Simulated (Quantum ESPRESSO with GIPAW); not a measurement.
# SiS2: NMR parameters from first principles

Wanted: NMR shieldings for each site of SiS2.

Calculated with Quantum ESPRESSO with GIPAW 8.0dev (patched build); DFT, PBEsol, plane-wave PAW (pslibrary 1.0.0 recipes), scalar-relativistic, GIPAW; a patched development version of the program.

### 1. The starting structure

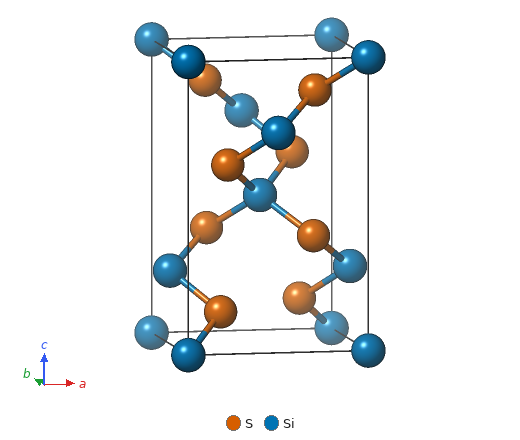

The cell as given, slightly off an axis (sulfur orange, silicon blue). This picture shows the conventional cell, with its axes. Bonds to atoms that aren't drawn are left out. Some periodic images of atoms are drawn too.

The cell is an entry of the Crystallography Open Database; it need not be the form that is stable at ambient conditions.

This structure had its atoms relaxed beforehand (DFT, PBEsol, plane-wave PAW (pslibrary 1.0.0 recipes), Quantum ESPRESSO with GIPAW), starting from the database entry, since shieldings follow bond lengths closely.

### 2. Ground state

First the ground state. The response equations take the occupied wavefunctions as exact, so conv_thr is set much tighter than for an energy. No empty states are asked for: the response is solved without them. The mesh has a spacing of 0.28 Å⁻¹ at most. The PAW files were made with ld1.x from the pslibrary 1.0.0 recipes, with GIPAW reconstruction switched on.

Input file scf.in:

```
&control
  calculation = 'scf'
  prefix = 'x'
  outdir = './tmp/'
  pseudo_dir = './'
/
&system
  ibrav = 0
  nat = 6
  ntyp = 2
  ecutwfc = 55
  ecutrho = 330
  nbnd = 16
/
&electrons
  conv_thr = 1.0d-10
  mixing_beta = 0.7
  electron_maxstep = 100
/
ATOMIC_SPECIES
  S 32.060 S.pbesol-n-kjpaw_psl.1.0.0-gipaw.UPF
  Si 28.085 Si.pbesol-n-kjpaw_psl.1.0.0-gipaw.UPF
CELL_PARAMETERS angstrom
  -2.71000000 2.71000000 4.35900000
  2.71000000 -2.71000000 4.35900000
  2.71000000 2.71000000 -4.35900000
ATOMIC_POSITIONS crystal
  S 0.10501845 0.62500000 0.98001845
  S 0.87500000 0.89498155 0.51998155
  S 0.64498155 0.12500000 0.01998155
  S 0.37500000 0.35501845 0.48001845
  Si 0.75000000 0.25000000 0.50000000
  Si 0.00000000 -0.00000000 0.00000000
K_POINTS automatic
  6 6 6 0 0 0
```

Started as:

```sh
$ mpirun -np 4 pw.x -nk 4 -in scf.in > scf.out
```

What it wrote:

```text
using ibrav=0 with symmetry is DISCOURAGED, use correct ibrav instead

     bravais-lattice index     =            0
     lattice parameter (alat)  =      10.9684  a.u.
     unit-cell volume          =     864.1359 (a.u.)^3
     number of atoms/cell      =            6
     number of atomic types    =            2
     number of electrons       =        32.00
     number of Kohn-Sham states=           16
     kinetic-energy cutoff     =      55.0000  Ry
     charge density cutoff     =     330.0000  Ry
     scf convergence threshold =      1.0E-10
     mixing beta               =       0.7000
     number of iterations used =            8  plain     mixing
     Exchange-correlation= SLA-PW-PSX-PSC
                           (   1   4  10   8   0   0   0)
[...]
S                 6.00    32.06000     S ( 1.00)
     Si                4.00    28.08500     Si( 1.00)

      8 Sym. Ops. (no inversion) found ( 4 have fractional translation)
[...]
number of k points=    30
[...]
Dense  grid:    87551 G-vectors     FFT dimensions: (  64,  64,  64)

     Smooth grid:    47547 G-vectors     FFT dimensions: (  60,  60,  54)

     Initial potential from superposition of free atoms

     starting charge      31.9988, renormalised to      32.0000
     Starting wfcs are   24 randomized atomic wfcs

     Self-consistent Calculation

     iteration #  1     ecut=    55.00 Ry     beta= 0.70
     Davidson diagonalization with overlap
     ethr =  1.00E-02,  avg # of iterations =  2.0

     Threshold (ethr) on eigenvalues was too large:
     Diagonalizing with lowered threshold

     Davidson diagonalization with overlap
     ethr =  6.67E-04,  avg # of iterations =  2.1

     total energy              =    -351.47526873 Ry
     estimated scf accuracy    <       0.19551873 Ry

     iteration #  2     ecut=    55.00 Ry     beta= 0.70
     Davidson diagonalization with overlap
     ethr =  6.11E-04,  avg # of iterations =  2.4

     total energy              =    -351.52215006 Ry
     estimated scf accuracy    <       0.05080944 Ry

     iteration #  3     ecut=    55.00 Ry     beta= 0.70
[...]
total energy              =    -351.53030845 Ry
     estimated scf accuracy    <       0.00140365 Ry

[...]
total energy              =    -351.53129661 Ry
[...]
iteration # 12     ecut=    55.00 Ry     beta= 0.70
     Davidson diagonalization with overlap
     ethr =  3.12E-12,  avg # of iterations =  5.1

     total energy              =    -351.53129661 Ry
     estimated scf accuracy    <          3.4E-09 Ry

     iteration # 13     ecut=    55.00 Ry     beta= 0.70
     Davidson diagonalization with overlap
     ethr =  3.12E-12,  avg # of iterations =  3.0

     End of self-consistent calculation
     [one-electron energies left out]

!    total energy              =    -351.53129661 Ry
     total all-electron energy =     -4346.851068 Ry
     estimated scf accuracy    <          1.2E-11 Ry

     The total energy is the sum of the following terms:
     one-electron contribution =       2.06311915 Ry
     hartree contribution      =      14.65055476 Ry
     xc contribution           =     -32.45937403 Ry
     ewald contribution        =     -87.14030744 Ry
     one-center paw contrib.   =    -248.64528906 Ry

     convergence has been achieved in  13 iterations
[...]
JOB DONE.
```

Run time: 51 s. Hardware: 4 MPI ranks of Arm Neoverse V1, shared host; peak memory 0.7 GiB; 3.4 min of CPU time.

It converged in 13 cycles to an estimated accuracy of 1e-11 Ry, on 30 irreducible k-points.

### 3. GIPAW: job nmr

A uniform field breaks periodicity, so gipaw.x applies it as a wave of small q and takes the limit. It solves for the first-order states, builds the induced current and gets the field at each nucleus by Biot–Savart; the PAW spheres add what the smooth waves miss near the nuclei. pawproj makes the reconstruction use the PAW data sets' own projectors.

Input file nmr.in:

```
&inputgipaw
  job = 'nmr'
  prefix = 'x'
  tmp_dir = './tmp/'
  restart_mode = 'from_scratch'
  verbosity = 'low'
  q_gipaw = 0.01
  spline_ps = .true.
  conv_threshold = 1.0d-11
  use_nmr_macroscopic_shape = .false.
  pawproj(1) = .true.
  pawproj(2) = .true.
/
```

Started as:

```sh
$ mpirun -np 4 gipaw.x -in nmr.in > nmr.out
```

What it wrote:

```text
[banner, memory and clock lines left out]
[a note of our patched build left out]

     Parallelizing q-star over 1 images

     IMPORTANT: XC functional enforced from input :
     Exchange-correlation= PBESOL
                           (   1   4  10   8   0   0   0)
     Any further DFT definition will be discarded
     Please, verify this is what you really want

[...]
alpha_pv=     28.7026 eV

     spline_ps is .false., expect some extrapolation errors

     q-space interpolation up to    66.00 Rydberg

     GIPAW job: nmr
     NMR macroscopic correction: no
[...]
Computing the magnetic susceptibility     isolve=0    ethr=  0.1000E-10
     Starting from scratch
     k-point #    1 of    30      pool #  1    cpu time:       1.2
[...]
End of magnetic susceptibility calculation

     f-sum rule (1st term):
           -34.2458         -0.0000          0.0000
            -0.0000        -34.2458         -0.0000
             0.0000          0.0000        -34.2308

     f-sum rule (2nd term):
            -0.4705          0.0000         -0.0000
             0.0000         -0.4705         -0.0000
            -0.0000         -0.0000         -0.4858

     f-sum rule (should be   -34.7165):
           -34.7163         -0.0000          0.0000
            -0.0000        -34.7163         -0.0000
             0.0000          0.0000        -34.7166

[... susceptibilities left out ...]
     Contributions to the NMR chemical shifts: -------------------------------

     Macroscopic shape contribution in ppm:                    0.00
             0.0000          0.0000          0.0000
             0.0000          0.0000          0.0000
             0.0000          0.0000          0.0000

     Core contribution in ppm:

     Atom  1  S   pos: (  0.700351  0.214792 -0.187751)  core sigma:         978.84
     Atom  2  S   pos: (  0.252109  0.233450  0.938755)  core sigma:         978.84
     Atom  3  S   pos: ( -0.233450  0.252109  0.563253)  core sigma:         978.84
     Atom  4  S   pos: (  0.214792  0.233450  0.187751)  core sigma:         978.84
     Atom  5  Si  pos: (  0.000000  0.466901  0.375502)  core sigma:         836.91
     Atom  6  Si  pos: (  0.000000  0.000000  0.000000)  core sigma:         836.91

     Bare contribution in ppm:

     Atom  1  S   pos: (  0.700351  0.214792 -0.187751)  bare sigma:          15.66
[...]
Atom  2  S   pos: (  0.252109  0.233450  0.938755)  bare sigma:          15.66
[...]
Atom  3  S   pos: ( -0.233450  0.252109  0.563253)  bare sigma:          15.66
[...]
Atom  4  S   pos: (  0.214792  0.233450  0.187751)  bare sigma:          15.66
[...]
Atom  5  Si  pos: (  0.000000  0.466901  0.375502)  bare sigma:         -29.70
[...]
Atom  6  Si  pos: (  0.000000  0.000000  0.000000)  bare sigma:         -29.70
[...]
Diamagnetic contribution in ppm:

     Atom  1  S   pos: (  0.700351  0.214792 -0.187751)  dia sigma:          -5.54
[...]
Atom  2  S   pos: (  0.252109  0.233450  0.938755)  dia sigma:          -5.54
[...]
Atom  3  S   pos: ( -0.233450  0.252109  0.563253)  dia sigma:          -5.54
[...]
Atom  4  S   pos: (  0.214792  0.233450  0.187751)  dia sigma:          -5.54
[...]
Atom  5  Si  pos: (  0.000000  0.466901  0.375502)  dia sigma:           1.61
[...]
Atom  6  Si  pos: (  0.000000  0.000000  0.000000)  dia sigma:           1.61
[...]
Paramagnetic contribution in ppm:

     Atom  1  S   pos: (  0.700351  0.214792 -0.187751)  para sigma:        -701.23
[...]
Atom  2  S   pos: (  0.252109  0.233450  0.938755)  para sigma:        -701.23
[...]
Atom  3  S   pos: ( -0.233450  0.252109  0.563253)  para sigma:        -701.23
[...]
Atom  4  S   pos: (  0.214792  0.233450  0.187751)  para sigma:        -701.23
[...]
Atom  5  Si  pos: (  0.000000  0.466901  0.375502)  para sigma:        -523.02
[...]
Atom  6  Si  pos: (  0.000000  0.000000  0.000000)  para sigma:        -523.02
[...]
Paramagnetic US occ-occ contribution in ppm:

     Atom  1  S   pos: (  0.700351  0.214792 -0.187751)  para_oo sigma:          -2.27
[...]
Atom  2  S   pos: (  0.252109  0.233450  0.938755)  para_oo sigma:          -2.27
[...]
Atom  3  S   pos: ( -0.233450  0.252109  0.563253)  para_oo sigma:          -2.27
[...]
Atom  4  S   pos: (  0.214792  0.233450  0.187751)  para_oo sigma:          -2.27
[...]
Atom  5  Si  pos: (  0.000000  0.466901  0.375502)  para_oo sigma:          -2.30
[...]
Atom  6  Si  pos: (  0.000000  0.000000  0.000000)  para_oo sigma:          -2.30
[...]
Paramagnetic US L_R Q_R contribution in ppm:

     Atom  1  S   pos: (  0.700351  0.214792 -0.187751)  para_lq sigma:         125.45
[...]
Atom  2  S   pos: (  0.252109  0.233450  0.938755)  para_lq sigma:         125.45
[...]
Atom  3  S   pos: ( -0.233450  0.252109  0.563253)  para_lq sigma:         125.45
[...]
Atom  4  S   pos: (  0.214792  0.233450  0.187751)  para_lq sigma:         125.45
[...]
Atom  5  Si  pos: (  0.000000  0.466901  0.375502)  para_lq sigma:          25.69
[...]
Atom  6  Si  pos: (  0.000000  0.000000  0.000000)  para_lq sigma:          25.69
[...]
Total NMR chemical shifts in ppm: ---------------------------------------
     (adopting the Simpson convention for anisotropy and asymmetry)-----------

     Atom  1  S   pos: (  0.700351  0.214792 -0.187751)  Total sigma:         410.91
           448.7614          0.0000         60.1479
            -0.0000        342.9700         -0.0000
            -2.4389          0.0000        441.0131

     S       1    anisotropy:   -101.92    eta:    0.8570
[...]
Atom  2  S   pos: (  0.252109  0.233450  0.938755)  Total sigma:         410.91
[... its tensor is left out ...]
     Atom  3  S   pos: ( -0.233450  0.252109  0.563253)  Total sigma:         410.91
[... its tensor is left out ...]
     Atom  4  S   pos: (  0.214792  0.233450  0.187751)  Total sigma:         410.91
[... its tensor is left out ...]
     Atom  5  Si  pos: (  0.000000  0.466901  0.375502)  Total sigma:         309.18
           287.8153         34.6663         -0.0000
           -34.6663        287.8153          0.0000
            -0.0000          0.0000        351.9157

     Si      5    anisotropy:     64.10    eta:    0.0000
[...]
Atom  6  Si  pos: (  0.000000  0.000000  0.000000)  Total sigma:         309.18
[... its tensor is left out ...]
```

It took 9.2 min on 4 MPI ranks; peak memory 0.44 GiB; 37 min of CPU time.

The f-sum rule is met to 2.0e-4 of 34.7 (5.8e-4 %). Converged shieldings require that this miss be small, but a small miss does not prove them.

From the symmetric part of each tensor, with principal values σ11 ≤ σ22 ≤ σ33: σ_iso is their mean, the span is σ33 − σ11 and the skew 3(σ_iso − σ22)/span. (gipaw.x prints an anisotropy in another convention.)

```
site  atom no.  atoms in cell  σ_iso (ppm)  span (ppm)   skew
   S         1              4        410.9       131.0  -0.11
  Si         5              2        309.2        64.1   1.00
```

The macroscopic shape term is switched off. For a spherical sample the valence susceptibility of this run would add about 9 ppm to every site, a rough estimate, since the susceptibility converges slowly and lacks part of the PAW terms. Differences within the crystal don't depend on it, but shieldings of different compounds can't be compared to better than a few ppm without it.

An axis of order three or more runs through Si, so two principal values coincide and the skew is ±1. In this run the largest span is that of S (site symmetry 2), with principal values 343.0, 415.8 and 474.0 ppm.

33S also has a quadrupolar coupling here. It is not given: on PAW files the efg job of this gipaw.x leaves out the augmentation charge of neighbouring atoms and can miss by tens of per cent.

### 4. From shieldings to shifts

Covalently bonded atoms count as neighbours within 1.18 times the sum of their radii. Otherwise a cation's neighbours lie within 1.2 times its shortest bond (1.3 for large cations, each anion's radius taken off where they differ), and an anion's are the cations that count it.

```
site  atom no.  atoms in cell  surroundings  bonds (Å)  σ_iso (ppm)
   S         1              4  bound to Si2      2.140        410.9
  Si         5              2          SiS4      2.140        309.2
```

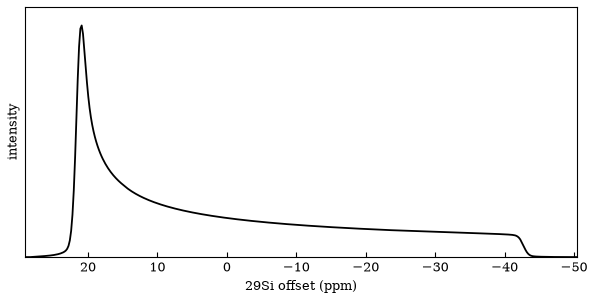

Simulated spectrum: 29Si static powder, 14.1 T (119.4 MHz), lines broadened by 1.3 ppm; the axis counts ppm from the isotropic position of Si, as −Δσ; rigid lattice, with dipolar and J couplings left out. Most prominent maxima (ppm: height): 20.9: 1.00.

### 5. Results

| Quantity | Value |
| --- | --- |
| 29Si shielding without shape term | 309.2 ppm |
| 33S shielding without shape term | 410.9 ppm |

**Reading.** 29Si has one site (SiS4), with isotropic shielding 309.2 ppm (shape term left out). A shift needs a reference, δ = σ_ref − σ, fixed on measured compounds; for 29Si of this kind at this level too few were at hand, or they scattered too widely about a line, so none is given. No sound run at another cutoff or mesh is at hand, so convergence rests on the f-sum rule and on experience with these files. This build of gipaw.x prints that it is not audited and that its numbers are no references by themselves. It also reports spline_ps as false although the input sets it; why was not traced.

[Banner, clock, file and message-heading lines were taken out of the pw.x and gipaw.x logs.]

[Logs are printed without paths, hosts, clocks, repeated set-up lines and the standing remarks that a program may print on its own settings, such as how far it seeks lower states.]

[Hosts, paths, dates, database ids (printed as entryN), source tags and the programs' standing remarks are cut or masked in the printed files.]

[Where no reference line passes its bar on scatter, no shift is given, so a measured shift of this compound may stand uncompared.]
